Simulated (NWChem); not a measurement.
**C2H5N (N-methylmethanimine): B3LYP/MIDI!**

Wanted: a structure relaxation of C2H5N (N-methylmethanimine). 

The calculation is run with NWChem 7.3.0.

2 further runs of the same task are left out: 1 that didn't finish, 1 set aside as unsound or not needed.

**What was measured.**

NIST CCCBDB quotes, for the gas: dipole moment 1.53 D.

The results are compared with them further down.

### Step 1. The structure to begin with

The species is C2H5N (8 atoms), meant as a singlet with charge 0. SMILES: `C=NC`. Geometry: relaxed at PBE0-D4/def2-TZVP. The run starts from this shape.

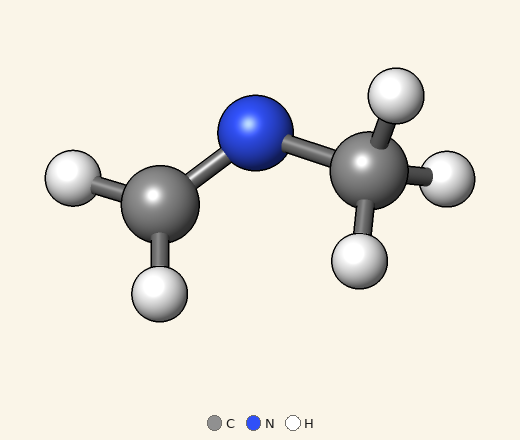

Viewed from a chosen angle; carbon grey, nitrogen blue, hydrogen white.

### Step 2. A geometry optimisation at B3LYP/MIDI!

c2h5n.nw

```
start c2h5n
memory stack 880 mb heap 220 mb global 1100 mb

geometry
 C       -0.710300       0.748600      -0.789300
 N        0.446000       0.313400      -0.558400
 C        0.623700      -0.564000       0.568100
 H       -1.585200       0.492200      -0.173900
 H       -0.872600       1.413800      -1.636900
 H       -0.302900      -0.759200       1.127700
 H        1.036200      -1.514100       0.218000
 H        1.365100      -0.130600       1.244700
end

basis spherical bse
 * library "MIDI!"
end

dft
 xc b3lyp
 grid fine
 convergence energy 1e-08
 maxiter 100
 mulliken
 noprint "final vectors analysis"
end

driver
 tight
 maxiter 40
end

task dft optimize
task dft frequencies
```

Run with:

```sh
$ nwchem c2h5n.nw > c2h5n.out
```

Log:

```text
Northwest Computational Chemistry Package (NWChem) 7.3.0
             --------------------------------------------------------

           Job information
           ---------------

    nwchem branch   = 7.3.0
    use scalapack   = T
    input           = c2h5n.nw
    prefix          = c2h5n.
    data base       = ./c2h5n.db
    status          = startup
    nproc           =        1

           Memory information
           ------------------

    heap     =     28835834 doubles =      220.0 Mbytes
    stack    =    115343359 doubles =      880.0 Mbytes
    global   =    144179200 doubles =     1100.0 Mbytes (distinct from heap & stack)
    total    =    288358393 doubles =     2200.0 Mbytes
    verify   = yes
    hardfail = no

           Directory information
           ---------------------

  0 permanent = .
  0 scratch   = .

                                NWChem Input Module
                                -------------------

 Scaling coordinates for geometry "geometry" by  1.889725989
 (inverse scale =  0.529177249)

 C1  symmetry detected

          ------
          auto-z
          ------
  no constraints, skipping    0.0000000000000000
  no constraints, skipping    0.0000000000000000

                             Geometry "geometry" -> ""
                             -------------------------

 Output coordinates in angstroms (scale by  1.889725989 to convert to a.u.)

  No.       Tag          Charge          X              Y              Z
 ---- ---------------- ---------- -------------- -------------- --------------
    1 C                    6.0000    -0.18361740     1.17295381     0.00000961
    2 N                    7.0000     0.53145310     0.13931090     0.00024922
    3 C                    6.0000    -0.13033817    -1.13835986     0.00001368
[... 4 lines of this table left out ...]
    8 H                    1.0000     0.19670338    -1.70995494     0.87272209

      Atomic Mass
      -----------

      C                 12.000000
      N                 14.003070
      H                  1.007825

 Effective nuclear repulsion energy (a.u.)      72.5132595537

            Nuclear Dipole moment (a.u.)
            ----------------------------
        X                 Y               Z
 ---------------- ---------------- ----------------
    -0.0000000000    -0.0000000000    -0.0000000000

                                Z-matrix (autoz)
                                --------

 Units are Angstrom for bonds and degrees for angles

      Type          Name      I     J     K     L     M      Value
      ----------- --------  ----- ----- ----- ----- ----- ----------
    1 Stretch                  1     2                       1.25688
    2 Stretch                  1     4                       1.09996
    3 Stretch                  1     5                       1.08961
    4 Stretch                  2     3                       1.43889
    5 Stretch                  3     6                       1.09993
    6 Stretch                  3     7                       1.09335
    7 Stretch                  3     8                       1.09330
    8 Bend                     1     2     3               117.94198
    9 Bend                     2     1     4               123.24716
   10 Bend                     2     1     5               119.42760
   11 Bend                     2     3     6               113.73349
   12 Bend                     2     3     7               109.01321
   13 Bend                     2     3     8               109.05812
   14 Bend                     4     1     5               117.32523
   15 Bend                     6     3     7               109.05786
   16 Bend                     6     3     8               109.07279
   17 Bend                     7     3     8               106.66623
   18 Torsion                  1     2     3     6          -0.41525
   19 Torsion                  1     2     3     7         121.50743
   20 Torsion                  1     2     3     8        -122.39008
   21 Torsion                  3     2     1     4           0.06318
   22 Torsion                  3     2     1     5        -179.92884

            XYZ format geometry
            -------------------
     8
 geometry
 C                    -0.18361740     1.17295381     0.00000961
 N                     0.53145310     0.13931090     0.00024922
 C                    -0.13033817    -1.13835986     0.00001368
[... 4 lines of this table left out ...]
 H                     0.19670338    -1.70995494     0.87272209

 ==============================================================================
                                internuclear distances
 ------------------------------------------------------------------------------
       center one      |      center two      | atomic units |  angstroms
 ------------------------------------------------------------------------------
    2 N                |   1 C                |     2.37516  |     1.25688
    3 C                |   2 N                |     2.71911  |     1.43889
    4 H                |   1 C                |     2.07862  |     1.09996
    5 H                |   1 C                |     2.05907  |     1.08961
    6 H                |   3 C                |     2.07856  |     1.09993
    7 H                |   3 C                |     2.06613  |     1.09335
    8 H                |   3 C                |     2.06603  |     1.09330
 ------------------------------------------------------------------------------
                         number of included internuclear distances:          7
 ==============================================================================

[... 89 lines left out ...]
            Nuclear Dipole moment (a.u.)
[... 78 lines left out ...]
          total energy or number of iterations.
[... 73 lines left out ...]
 Nuclear repulsion energy =       72.513259553693
[... 139 lines left out ...]
@    0    -133.17094572  0.0D+00  0.01869  0.00592  0.00000  0.00000      7.4
[... 134 lines left out ...]
         Total DFT energy =     -133.171778790203
[... 111 lines left out ...]
         Total DFT energy =   -133.171778790203
[... 141 lines left out ...]
          Convergence on energy requested:  1.00D-08
[... 84 lines left out ...]
      One electron energy =     -320.363230746033
[... 126 lines left out ...]
          Convergence on gradient requested:  5.00D-04
[... 82 lines left out ...]
    Exchange-Corr. energy =      -19.461583463095
[... 140 lines left out ...]
@    2    -133.17189522 -1.2D-04  0.00142  0.00055  0.01185  0.03251     23.2
[... 133 lines left out ...]
         Total DFT energy =     -133.171911844090
[... 126 lines left out ...]
          Convergence on density requested:  1.00D-05
[... 80 lines left out ...]
           Coulomb energy =      134.940657066619
[... 96 lines left out ...]
          total energy or number of iterations.
[... 165 lines left out ...]
   convergence    iter        energy       DeltaE   RMS-Dens  Diis-err    time
[... 113 lines left out ...]
  The DFT is already converged
[... 92 lines left out ...]
@    4    -133.17191325 -1.1D-06  0.00007  0.00002  0.00079  0.00265     37.7
[... 125 lines left out ...]
         Total DFT energy =     -133.171913295496
[... 106 lines left out ...]
         Total DFT energy =   -133.171913295496
[... 137 lines left out ...]
          Convergence on energy requested:  1.00D-08
[... 80 lines left out ...]
      One electron energy =     -320.296585953397
[... 121 lines left out ...]
          Convergence on energy requested:  1.00D-08
[... 121 lines left out ...]
          Convergence on density requested:  1.00D-05
[... 80 lines left out ...]
           Coulomb energy =      134.927028501355
[... 121 lines left out ...]
          Convergence on density requested:  1.00D-05
[... 122 lines left out ...]
          Convergence on gradient requested:  5.00D-04
[... 80 lines left out ...]
    Exchange-Corr. energy =      -19.462913618513
[... 122 lines left out ...]
          Convergence on gradient requested:  5.00D-04
[... 143 lines left out ...]
          Spatial weights used:  Erf1
[... 58 lines left out ...]
 Nuclear repulsion energy =       71.660873147992
[... 143 lines left out ...]
          Spatial weights used:  Erf1
[... 123 lines left out ...]
          Convergence Information
[... 108 lines left out ...]
     step= 1.00 grad=-6.9D-09 hess=-6.1D-10 energy=   -133.171914 mode=accept
[... 93 lines left out ...]
          Convergence Information
[... 123 lines left out ...]
          Convergence aids based upon iterative change in
[... 106 lines left out ...]
 new step= 1.00                   predicted energy=   -133.171914
[... 94 lines left out ...]
          Convergence aids based upon iterative change in
[... 122 lines left out ...]
          total energy or number of iterations.
[... 136 lines left out ...]
            Nuclear Dipole moment (a.u.)
[... 64 lines left out ...]
          total energy or number of iterations.
[... 227 lines left out ...]
          Spatial weights used:  Erf1
[... 62 lines left out ...]
 Nuclear repulsion energy =       71.661642030126
[... 102 lines left out ...]
 d_dipole_x/<atom=   2,x> =    -0.5367     [   -2.5777]
[... 8 lines left out ...]
 d_dipole_x/<atom=   5,x> =    -0.0023     [   -0.0113]
[... 8 lines left out ...]
 d_dipole_x/<atom=   8,x> =     0.0597     [    0.2870]
[... 9 lines left out ...]
 d_dipole_y/<atom=   2,z> =    -0.0009     [   -0.0045]
[... 8 lines left out ...]
 d_dipole_y/<atom=   5,z> =     0.0001     [    0.0004]
[... 8 lines left out ...]
 d_dipole_y/<atom=   8,z> =     0.1146     [    0.5507]
[... 9 lines left out ...]
 d_dipole_z/<atom=   3,y> =    -0.0000     [   -0.0002]
[... 8 lines left out ...]
 d_dipole_z/<atom=   6,y> =    -0.0004     [   -0.0017]
[... 95 lines left out ...]
 Normal Eigenvalue ||         Derivative Dipole Moments (debye/angs)
[... 9 lines left out ...]
 ----------------------------------------------------------------------------
 Normal Eigenvalue ||                 Infra Red Intensities
  Mode   [cm**-1]  || [atomic units] [(debye/angs)**2] [(KM/mol)] [arbitrary]
 ------ ---------- || -------------- ----------------- ---------- -----------
    1       -1.409 ||    0.000572           0.013         0.557       0.406
    2       -0.930 ||    0.001160           0.027         1.131       0.824
    3        0.689 ||    0.000092           0.002         0.089       0.065
[... 20 lines of this table left out ...]
   24     3126.885 ||    0.043194           0.997        42.108      30.667
 ----------------------------------------------------------------------------

        Vibrational analysis via the FX method
  --- with translations and rotations projected out ---
  --- via the Eckart algorithm                      ---
 Projected Nuclear Hessian trans-rot subspace norm:3.6993D-33
                         (should be close to zero!)

          --------------------------------------------------------
          MASS-WEIGHTED PROJECTED HESSIAN (Hartree/Bohr/Bohr/Kamu)
          --------------------------------------------------------

               1            2            3            4            5            6            7            8            9           10
   ----- ----- ----- ----- -----
    1    5.66301D+01
    2   -9.17682D+00  7.05501D+01
    3   -1.96486D-01  7.23614D-02  1.14443D+01
    4   -2.13677D+01  1.61863D+01  8.32231D-02  2.92071D+01
[... 19 lines of this table left out ...]
   24    2.98678D-01 -4.61560D-01 -2.92881D-02  8.67187D-02 -5.52659D-02  1.19841D+00 -1.82708D+01  2.95847D+01 -6.16574D+01  5.33899D-02

              11           12           13           14           15           16           17           18           19           20
   ----- ----- ----- ----- -----
   11    6.15571D+01
   12   -4.88051D-03  2.43001D+01
   13   -2.55181D+01  5.83263D-02  1.14687D+02
   14    1.19985D+00 -7.59167D-03  1.08873D+02  2.88987D+02
[... 9 lines of this table left out ...]
   24    3.80445D-02 -7.93066D-03 -6.26153D-02  5.53444D-02 -3.50345D-01  1.26625D+00 -1.41880D+00  1.32148D+00 -9.44976D+00  1.42257D+01

              21           22           23           24
   ----- ----- ----- ----- -----
   21    2.33023D+02
   22    9.21004D+00  7.76949D+01
   23   -1.41446D+01 -3.99932D+01  1.23694D+02
   24   -2.41375D+01  6.98844D+01 -1.13187D+02  2.31565D+02

 center of mass
 --------------
 x =   0.09173799 y =   0.05277337 z =  -0.00221746

 moments of inertia (a.u.)
 ------------------
         170.582925956703          -0.564285081519           0.099597570718
          -0.564285081519          34.926024993595          -0.088470712973
           0.099597570718          -0.088470712973         194.210223994679

 Rotational Constants
 --------------------
 A=   1.723766 cm-1  (  2.480060 K)
 B=   0.352905 cm-1  (  0.507740 K)
 C=   0.309974 cm-1  (  0.445973 K)

 Temperature                      =   298.15K
 frequency scaling parameter      =   1.0000

 Zero-Point correction to Energy  =   42.777 kcal/mol  (  0.068170 au)
 Thermal correction to Energy     =   45.182 kcal/mol  (  0.072002 au)
 Thermal correction to Enthalpy   =   45.774 kcal/mol  (  0.072945 au)

 Total Entropy                    =   62.078 cal/mol-K
   - Translational                =   37.189 cal/mol-K (mol. weight =  43.0422)
   - Rotational                   =   21.665 cal/mol-K (symmetry #  =        1)
   - Vibrational                  =    3.224 cal/mol-K

 Cv (constant volume heat capacity) =   11.550 cal/mol-K
   - Translational                  =    2.979 cal/mol-K
   - Rotational                     =    2.979 cal/mol-K
   - Vibrational                    =    5.591 cal/mol-K

          -------------------------------------------------
          NORMAL MODE EIGENVECTORS IN CARTESIAN COORDINATES
          -------------------------------------------------
             (Projected Frequencies expressed in cm-1)

                    1           2           3           4           5           6

 P.Frequency       -0.00       -0.00       -0.00        0.00        0.00        0.00

           1    -0.00161    -0.21020    -0.00126    -0.00073    -0.05816     0.01057
[... 22 lines of this table left out ...]
          24     0.19324    -0.00185     0.15096     0.17108    -0.00416    -0.00418

                    7           8           9          10          11          12

 P.Frequency      226.79      502.22      712.85      943.61     1076.20     1126.41

           1    -0.00030     0.04714    -0.00005    -0.00926     0.00062    -0.06363
[... 22 lines of this table left out ...]
          24    -0.30930    -0.00733    -0.08618     0.01905     0.01060     0.04602

                   13          14          15          16          17          18

 P.Frequency     1147.82     1244.75     1465.10     1515.16     1526.46     1546.70

           1     0.00006    -0.09602    -0.01487    -0.01163     0.00000     0.00298
[... 22 lines of this table left out ...]
          24    -0.12082    -0.01982    -0.23570    -0.15363    -0.07097     0.30399

                   19          20          21          22          23          24

 P.Frequency     1724.01     2952.88     2976.19     3051.67     3071.72     3126.89

           1    -0.11142    -0.01056     0.06801     0.00451    -0.00000    -0.05037
[... 22 lines of this table left out ...]
          24     0.04675     0.20941     0.01887     0.52411    -0.53295     0.01856

 ----------------------------------------------------------------------------
 Normal Eigenvalue ||    Projected Derivative Dipole Moments (debye/angs)
  Mode   [cm**-1]  ||      [d/dqX]             [d/dqY]           [d/dqZ]
 ------ ---------- || ------------------ ------------------ -----------------
    1       -0.000 ||       0.001              -0.002             0.302
    2       -0.000 ||       0.014              -0.114             0.001
    3       -0.000 ||      -0.001               0.001            -0.279
[... 20 lines of this table left out ...]
   24     3126.885 ||      -0.679              -0.732             0.002
 ----------------------------------------------------------------------------

 ----------------------------------------------------------------------------
 Normal Eigenvalue ||           Projected Infra Red Intensities
  Mode   [cm**-1]  || [atomic units] [(debye/angs)**2] [(KM/mol)] [arbitrary]
 ------ ---------- || -------------- ----------------- ---------- -----------
    1       -0.000 ||    0.003951           0.091         3.851       2.805
    2       -0.000 ||    0.000573           0.013         0.559       0.407
    3       -0.000 ||    0.003369           0.078         3.284       2.392
[... 20 lines of this table left out ...]
   24     3126.885 ||    0.043194           0.997        42.108      30.667
 ----------------------------------------------------------------------------

 vib:animation  F

 Task  times  cpu:       67.3s     wall:       67.3s
 Total times  cpu:      133.2s     wall:      133.2s
```

Wall time 2.2 min (1 thread of Intel Xeon Platinum 8488C (Sapphire Rapids), shared host); peak memory 0.14 GiB.

Steps, from the record of the run:

```
step  energy from the first frame kept (eV)
   0                                 0.0000
   1                                -0.0227
   2                                -0.0258
   3                                -0.0263
   4                                -0.0263
   5                                -0.0263
   6                                -0.0263
   7                                -0.0263
   8                                -0.0263
   9                                -0.0263
  10                                -0.0263
  11                                -0.0263
  12                                -0.0263
```

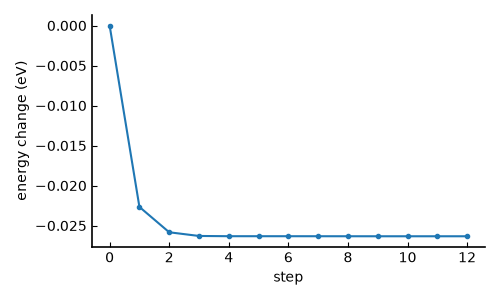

Energy along the run.

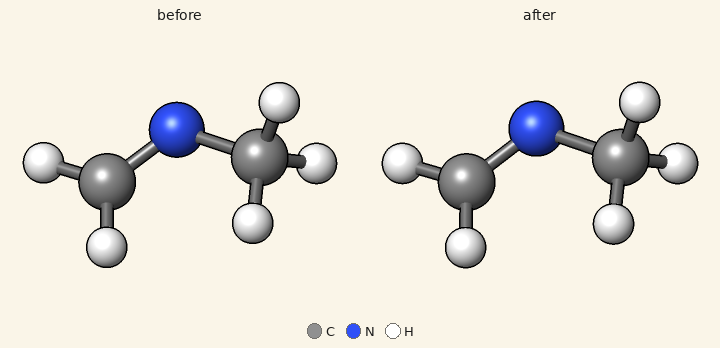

Before and after, at one scale.

After the run. Bond lengths: C1–N2 1.270 Å, N2–C3 1.472 Å, C1–H4 1.104 Å, C1–H5 1.094 Å, C3–H6 1.107 Å, C3–H7 1.100 Å, C3–H8 1.100 Å. Angles: C1–N2–C3 116.6°, N2–C1–H4 124.5°, N2–C1–H5 119.2°, N2–C3–H6 114.1°, N2–C3–H7 108.3°, N2–C3–H8 108.3°, H4–C1–H5 116.4°, H6–C3–H7 109.3°, H6–C3–H8 109.3°, H7–C3–H8 107.3°.

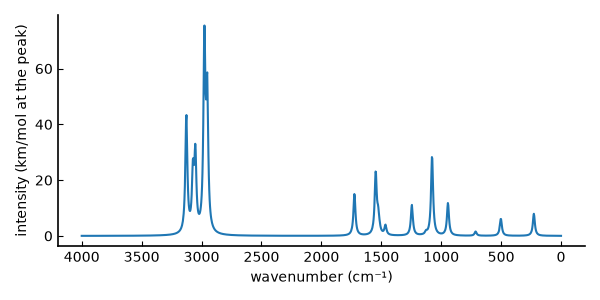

Harmonic infrared spectrum, unscaled, lines broadened by 10 cm⁻¹.

### Step 3. Summary of results

At B3LYP/MIDI!:

```
                   quantity          value
    total energy at the end  -133.17191 Eh
              dipole moment         1.42 D
 lowest harmonic wavenumber       227 cm⁻¹
highest harmonic wavenumber      3127 cm⁻¹
          zero-point energy   179.0 kJ/mol
```

What this shows: At the final geometry: Bond lengths: C1–N2 1.270 Å, N2–C3 1.472 Å, C1–H4 1.104 Å, C1–H5 1.094 Å, C3–H6 1.107 Å, C3–H7 1.100 Å, C3–H8 1.100 Å. Angles: C1–N2–C3 116.6°, N2–C1–H4 124.5°, N2–C1–H5 119.2°, N2–C3–H6 114.1°, N2–C3–H7 108.3°, N2–C3–H8 108.3°, H4–C1–H5 116.4°, H6–C3–H7 109.3°, H6–C3–H8 109.3°, H7–C3–H8 107.3°. All 18 modes are real, so the shape is a minimum at this level. The optimisation took 13 steps and changed the energy by -0.026 eV. Experiment gives 1.53 D for the dipole moment (NIST CCCBDB), so the computed value is 0.11 D (7 %) too low.
